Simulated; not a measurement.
**Single-point calculation of Ti$_{8}$RuH$_{4}$O$_{22}$ (part 1 of 2)**

The run: single-point calculation of Ti$_{8}$RuH$_{4}$O$_{22}$ (slab, 35 atoms in the cell). Method and program: DFT PBE+D3(BJ), scalar-relativistic, plane waves, PAW, no spin polarisation.

The structure derives from an entry of the Crystallography Open Database. It belongs to a series of runs on one base structure; here: the whole at its places in the relaxed adsorbed structure.

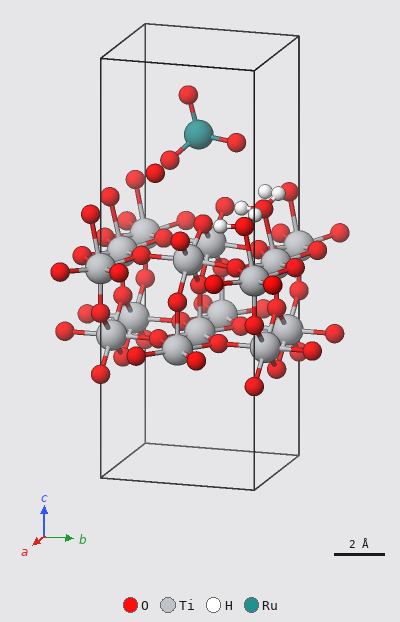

*The structure as given in the input (ball-and-stick view of the cell of the calculation, with the vacuum cut short, seen slightly off an axis; bonded neighbours outside the cell are drawn too).*

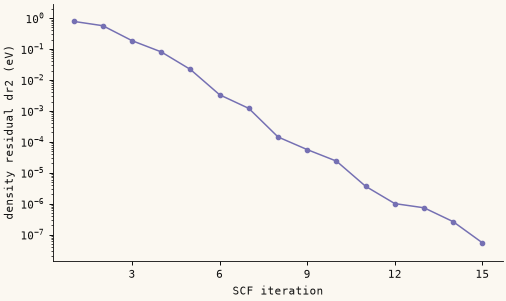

*Convergence of the self-consistent field: density residual dr2 against the SCF iteration.*

The residual falls at every step.

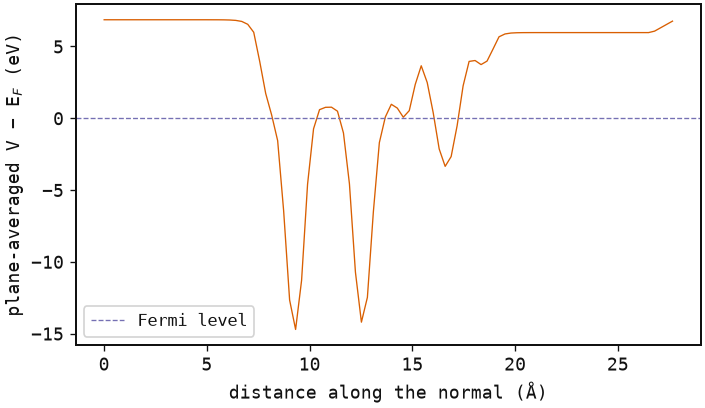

*Plane average of the electrostatic potential energy of an electron across the cell, from the Fermi level.*

The vacuum level lies 5.96 eV above the Fermi level on the upper side and 6.86 eV on the lower.

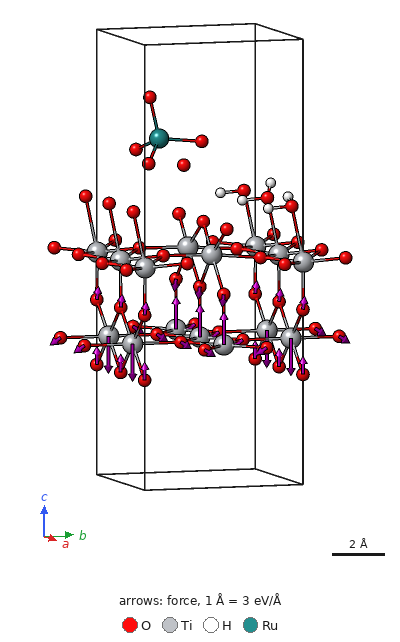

*Forces on the atoms as pink arrows (ball-and-stick view of the cell of the calculation, with the vacuum cut short, seen slightly off an axis; bonded neighbours outside the cell are drawn too); the smallest are left out.*

The largest act on Ti5, Ti6 (4.51 eV/Å); Ti3 (3.96 eV/Å); Ti4 (3.94 eV/Å); O2 (2.24 eV/Å), among others. Atoms are counted from 1 in the order of the input and aren't labelled in the picture. The geometry is not a stationary point of this energy.

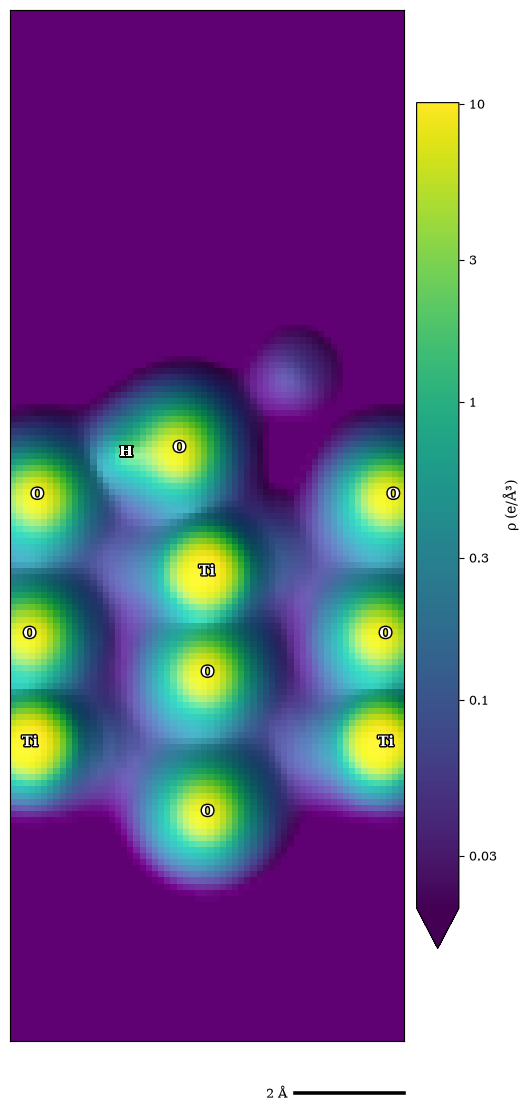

*Valence electron density on the (100) plane of the calculation cell, a cut from vacuum to vacuum.*

Atoms in the plane: O, Ti and H. O–H (1.00 Å): the density is about 3.7 e/Å³ at the midpoint. Ti–O (1.85 Å): ρ is about 0.93 e/Å³ halfway. Ti–O (1.98 Å): ρ is about 0.69 e/Å³ halfway. The density dies away to nearly zero in the vacuum. In a PAW calculation such maps are meaningful between the atoms, not at the nuclei.

These pictures come from the run below.

### Input
```yaml
crystal:
  lattice:
    - [5.9085268334, 0.0, 0.0]
    - [0.0, 6.5169368715, 0.0]
    - [0.0, 0.0, 27.9480098201]
  atoms:
    - { symbol: O, position: [0.0, 0.0, 0.2862457847] }
    - { symbol: O, position: [0.5, 0.0, 0.2862457847] }
    - { symbol: Ti, position: [0.0, 0.5, 0.3318607778] }
    - { symbol: Ti, position: [0.5, 0.5, 0.3318607778] }
    - { symbol: Ti, position: [0.25, 0.0, 0.3318607778] }
    - { symbol: Ti, position: [0.75, 0.0, 0.3318607778] }
    - { symbol: O, position: [0.25, 0.3043792196, 0.3318607778] }
    - { symbol: O, position: [0.75, 0.3043792196, 0.3318607778] }
    - { symbol: O, position: [0.25, 0.6956207804, 0.3318607778] }
    - { symbol: O, position: [0.75, 0.6956207804, 0.3318607778] }
    - { symbol: O, position: [0.0, 0.0, 0.377475771] }
    - { symbol: O, position: [0.5, 0.0, 0.377475771] }
    - { symbol: O, position: [0.0, 0.5, 0.4028361414] }
    - { symbol: O, position: [0.5, 0.5, 0.4028361414] }
    - { symbol: Ti, position: [0.0042173659, 0.00173607, 0.4442609059] }
    - { symbol: Ti, position: [0.5043373363, -0.0027076151, 0.443780882] }
    - { symbol: Ti, position: [0.2512141229, 0.4993893146, 0.4530097168] }
    - { symbol: Ti, position: [0.750605631, 0.4997855127, 0.4533235456] }
    - { symbol: O, position: [0.2493282789, 0.8094534087, 0.4481098873] }
    - { symbol: O, position: [0.7493453969, 0.8077527559, 0.4466475501] }
    - { symbol: O, position: [0.2515935346, 0.1934647912, 0.4541842748] }
    - { symbol: O, position: [0.7499315079, 0.1931515637, 0.4542557704] }
    - { symbol: O, position: [0.0010127698, 0.5187338918, 0.4941791267] }
    - { symbol: O, position: [0.4998876147, 0.5217532749, 0.494053456] }
    - { symbol: O, position: [-0.0099267816, -0.0672407768, 0.5231377915] }
    - { symbol: O, position: [0.518446034, -0.0788891041, 0.5246821886] }
    - { symbol: H, position: [0.8315521309, -0.0431217887, 0.5327296856] }
    - { symbol: H, position: [0.3907027201, -0.0199137518, 0.542226764] }
    - { symbol: H, position: [1.0016696582, 0.7809087236, 0.5213687929] }
    - { symbol: H, position: [0.493481323, 0.7699971018, 0.5218944002] }
    - { symbol: Ru, position: [0.0768186099, 0.3706036313, 0.6026660986] }
    - { symbol: O, position: [-0.1825411068, 0.3026803623, 0.5820932002] }
    - { symbol: O, position: [0.1173180448, 0.6279071487, 0.5974581216] }
    - { symbol: O, position: [0.283219655, 0.2423146713, 0.5728692492] }
    - { symbol: O, position: [0.0927376893, 0.3073146226, 0.6614464062] }
basis:
  ecutwfc: 420
kpoints:
  mp_grid: { grid: [3, 3, 1] }
hamiltonian:
  xc: pbe
  dispersion: d3bj
scf:
  occupations: { method: gaussian, width: 0.05 }
output:
  forces: true
  eigenvalues: true
  write_density: true
  volumetric_format: npy
efield:
  axis: 3
  dipole_correction: true
  ramp_width: 0.04
```

Run as:
```bash
dft run input.yaml --threads 8 --pin off --max-ram 20480MiB --backend cpu --events-out ev --progress --plain --runs-dir out
```

### Output
```
Engine: dft, x86_64-unknown-linux-gnu
Pseudopotentials: kind: paw
Pseudopotential: O, paw, valence charge 6, recommended cutoff 420 eV (normal), O.paw
Pseudopotential: Ti, paw, valence charge 12, recommended cutoff 420 eV (normal), Ti.paw
Pseudopotential: H, paw, valence charge 1, recommended cutoff 420 eV (normal), H.paw
Pseudopotential: Ru, paw, valence charge 16, recommended cutoff 420 eV (normal), Ru.paw
Functional definition: PBE
  parameter kappa = 0.804
  parameter beta = 0.06672455060314922
  exchange = pbe_x(kappa = kappa, mu = beta*pi^2/3)
  correlation = pbe_c(beta = beta)
Crystal: 35 atoms, lattice volume = 1076.152 Å³
Basis set: ecut = 420 eV, 21003 PW (Γ), exchange–correlation on 80×90×384 points (8 copies of the dense FFT grid, shifted against one another)
Bands: 159, of which v1, the nominal top of the filled ones, is band 124 counted from 1 (123 counted from 0)
Symmetry: 1 space group operations
Space group: P1 (ITA 1), of the structure as read, at distance tolerance 1.0e-4 Å
k-points: 5 of 9 (time reversal used)
Non-local potential: O, projectors of the file, l = 0: 2, l = 1: 2, l = 2: 1
Non-local potential: Ti, projectors of the file, l = 0: 3, l = 1: 2, l = 2: 3, l = 3: 1
Non-local potential: H, projectors of the file, l = 0: 2, l = 1: 1
Non-local potential: Ru, projectors of the file, l = 0: 3, l = 1: 2, l = 2: 2, l = 3: 1
PAW form: soft (Blöchl's): semilocal exchange-correlation on the pseudo side does not see the compensation charge
PAW one-centre angular grid: O, 110 points (default); XC on 64 Gauss nodes
PAW one-centre angular grid: Ti, 590 points (default); XC on 64 Gauss nodes
PAW one-centre angular grid: H, 110 points (default); XC on 64 Gauss nodes
PAW one-centre angular grid: Ru, 590 points (default); XC on 64 Gauss nodes
Initial density: superposition of atomic densities (neutral atoms: chi_scale 0, normalization atom), corrected by the library's trained network
Initial wavefunctions: pseudopotential atomic-orbital guess
Functional: x = pbe(κ = 0.804, μ = 0.2195149727645171), c = pbe(β = 0.06672455060314922)
SCF iter   1: F=—  HF=-38452.604989 eV  |F-HF|=—  |Δ(HF+E_count)|=         —  Δρ=5.65e-3  dr2=7.83e-1  ethr=1.77e-3  p=-0.205 e·Å  D=-3.45e-2 V/Å  ΔV_dip=0.96 eV  dr2_dipole=1.57e-1  V_vac-E_F(+/−)=7.16/6.20 eV  ⟨swp⟩=6.8  Hψ=3225  notcnv=0  defer=21
efield: sawtooth ramp at fractional position 0.9538 (placed from the atoms, in the widest stretch of the axis that holds none; the zero of the levels goes with the place), width 0.0400; the density the first Hamiltonian is built on has a dipole p = -0.205 e·Å; the dipole correction subtracts the counter field D = -3.45e-2 V/Å, which shifts the + side's vacuum level by +0.96 eV against the − side's; the planar-averaged density in the ramp window peaks in size at 1.6e-6 e/Å³
preconditioner: auto → Resta (q_TF=auto, 2.136 Å⁻¹)  ε∞=3.3  [insulator: Δε(μ)=1.593 eV  Ē_g=9.857 eV  σ=0.050 eV  W_gap=1.00  n_scr=166 (ndim 8)  ℏωp=15.0 eV  f_vac=0.635  D(μ)=0.00/eV (n_scr^D=0)  ε∞_Penn≈3.3  vacuum switching on, ρ_ref=7.0e-3 e/Å³]
SCF iter   2: F=—  HF=-38452.482604 eV  |F-HF|=—  |Δ(HF+E_count)|=   1.22e-1  Δρ=5.81e-3  dr2=5.67e-1  ethr=3.16e-4  p=0.029 e·Å  D=4.84e-3 V/Å  ΔV_dip=-0.14 eV  dr2_dipole=1.25e-3  V_vac-E_F(+/−)=6.42/6.56 eV  ⟨swp⟩=3.0  Hψ=1535  notcnv=0  defer=139
SCF iter   3: F=—  HF=-38452.417627 eV  |F-HF|=—  |Δ(HF+E_count)|=   6.50e-2  Δρ=3.14e-3  dr2=1.86e-1  ethr=2.29e-4  p=0.053 e·Å  D=8.96e-3 V/Å  ΔV_dip=-0.25 eV  dr2_dipole=8.71e-3  V_vac-E_F(+/−)=6.28/6.53 eV  ⟨swp⟩=2.0  Hψ=1375  notcnv=0  defer=138
SCF iter   4: F=—  HF=-38452.389370 eV  |F-HF|=—  |Δ(HF+E_count)|=   2.83e-2  Δρ=2.14e-3  dr2=8.07e-2  ethr=7.49e-5  p=0.090 e·Å  D=1.51e-2 V/Å  ΔV_dip=-0.42 eV  dr2_dipole=1.28e-2  V_vac-E_F(+/−)=6.22/6.64 eV  ⟨swp⟩=2.0  Hψ=1101  notcnv=0  defer=138
SCF iter   5: F=—  HF=-38452.374441 eV  |F-HF|=—  |Δ(HF+E_count)|=   1.49e-2  Δρ=1.06e-3  dr2=2.18e-2  ethr=3.26e-5  p=0.164 e·Å  D=2.75e-2 V/Å  ΔV_dip=-0.77 eV  dr2_dipole=7.98e-6  V_vac-E_F(+/−)=6.03/6.80 eV  ⟨swp⟩=2.0  Hψ=1238  notcnv=0  defer=140
SCF iter   6: F=—  HF=-38452.371107 eV  |F-HF|=—  |Δ(HF+E_count)|=   3.33e-3  Δρ=4.97e-4  dr2=3.31e-3  ethr=8.79e-6  p=0.178 e·Å  D=2.99e-2 V/Å  ΔV_dip=-0.84 eV  dr2_dipole=9.30e-5  V_vac-E_F(+/−)=6.00/6.84 eV  ⟨swp⟩=2.0  Hψ=968  notcnv=0  defer=140
SCF iter   7: F=—  HF=-38452.370715 eV  |F-HF|=—  |Δ(HF+E_count)|=   3.92e-4  Δρ=3.04e-4  dr2=1.20e-3  ethr=1.34e-6  p=0.190 e·Å  D=3.19e-2 V/Å  ΔV_dip=-0.89 eV  dr2_dipole=2.14e-5  V_vac-E_F(+/−)=5.96/6.86 eV  ⟨swp⟩=2.0  Hψ=1018  notcnv=0  defer=140
SCF iter   8: F=—  HF=-38452.370683 eV  |F-HF|=—  |Δ(HF+E_count)|=   3.25e-5  Δρ=1.37e-4  dr2=1.43e-4  ethr=4.82e-7  p=0.190 e·Å  D=3.20e-2 V/Å  ΔV_dip=-0.89 eV  dr2_dipole=8.71e-9  V_vac-E_F(+/−)=5.96/6.86 eV  ⟨swp⟩=2.0  Hψ=1078  notcnv=0  defer=140
SCF iter   9: F=—  HF=-38452.370728 eV  |F-HF|=—  |Δ(HF+E_count)|=   4.58e-5  Δρ=7.71e-5  dr2=5.58e-5  ethr=5.77e-8  p=0.190 e·Å  D=3.20e-2 V/Å  ΔV_dip=-0.89 eV  dr2_dipole=3.99e-7  V_vac-E_F(+/−)=5.96/6.86 eV  ⟨swp⟩=3.0  Hψ=1082  notcnv=0  defer=140
SCF iter  10: F=—  HF=-38452.370787 eV  |F-HF|=—  |Δ(HF+E_count)|=   5.87e-5  Δρ=4.81e-5  dr2=2.37e-5  ethr=2.25e-8  p=0.190 e·Å  D=3.20e-2 V/Å  ΔV_dip=-0.89 eV  dr2_dipole=2.03e-8  V_vac-E_F(+/−)=5.96/6.86 eV  ⟨swp⟩=2.4  Hψ=1247  notcnv=0  defer=140
SCF iter  11: F=—  HF=-38452.370789 eV  |F-HF|=—  |Δ(HF+E_count)|=   2.15e-6  Δρ=1.93e-5  dr2=3.63e-6  ethr=9.54e-9  p=0.190 e·Å  D=3.20e-2 V/Å  ΔV_dip=-0.89 eV  dr2_dipole=4.56e-8  V_vac-E_F(+/−)=5.96/6.86 eV  ⟨swp⟩=2.2  Hψ=1007  notcnv=0  defer=140
SCF iter  12: F=—  HF=-38452.370790 eV  |F-HF|=—  |Δ(HF+E_count)|=   6.71e-7  Δρ=9.59e-6  dr2=1.00e-6  ethr=1.46e-9  p=0.190 e·Å  D=3.20e-2 V/Å  ΔV_dip=-0.89 eV  dr2_dipole=6.24e-9  V_vac-E_F(+/−)=5.96/6.86 eV  ⟨swp⟩=2.0  Hψ=941  notcnv=0  defer=140
SCF iter  13: F=—  HF=-38452.370790 eV  |F-HF|=—  |Δ(HF+E_count)|=   4.55e-7  Δρ=7.82e-6  dr2=7.33e-7  ethr=4.05e-10  p=0.190 e·Å  D=3.20e-2 V/Å  ΔV_dip=-0.89 eV  dr2_dipole=1.01e-9  V_vac-E_F(+/−)=5.96/6.86 eV  ⟨swp⟩=2.0  Hψ=1073  notcnv=0  defer=140
SCF iter  14: F=—  HF=-38452.370791 eV  |F-HF|=—  |Δ(HF+E_count)|=   1.62e-7  Δρ=4.30e-6  dr2=2.60e-7  ethr=2.96e-10  p=0.190 e·Å  D=3.20e-2 V/Å  ΔV_dip=-0.89 eV  dr2_dipole=1.09e-8  V_vac-E_F(+/−)=5.96/6.86 eV  ⟨swp⟩=2.0  Hψ=1078  notcnv=0  defer=140
SCF iter  15: F=-38452.370791 eV  HF=-38452.370791 eV  |F-HF|=7.05e-9  |Δ(HF+E_count)|=   3.26e-8  Δρ=2.10e-6  dr2=5.39e-8  ethr=4.03e-11  p=0.190 e·Å  D=3.20e-2 V/Å  ΔV_dip=-0.89 eV  dr2_dipole=7.97e-10  V_vac-E_F(+/−)=5.96/6.86 eV  ⟨swp⟩=16.6  Hψ=4058  notcnv=0
SCF 1 converged in 15 iterations: F = -38452.370791 eV  dr2 = 5.39e-8
  greatest PAW one-centre occupation: 0.999 electrons in one spin orbital (limit 2), on the Ti atom at site 14 (counted from 0), in its partial waves of l = 0
SCF converged after 15 iterations
Free energy (F): -38452.370791 eV
Harris-Foulkes:  -38452.370791 eV  (|F-HF|=7.05e-9)
Internal energy: -38452.370791 eV  (E = F + TS)
E sigma→0 (E₀):  -38452.370791 eV
Fermi energy:    -1.605516 eV
Dipole field:    D = 0.031980 V/Å  (p = 0.190189 e·Å, saw-weighted, corrected)
Work function:   Φ+ = 5.9617 eV   Φ− = 6.8554 eV
Levels:          The Fermi level and band energies are counted from a zero that moves with the ramp; work functions are not
```

The PBE+D3(BJ) single point behind this (35 atoms in its input) needed 7.7 s on 8 threads of AMD EPYC 9R45 (Zen 5), with a peak memory of 3.8 GiB. The host was shared, so the time is rough. The program was a development build.
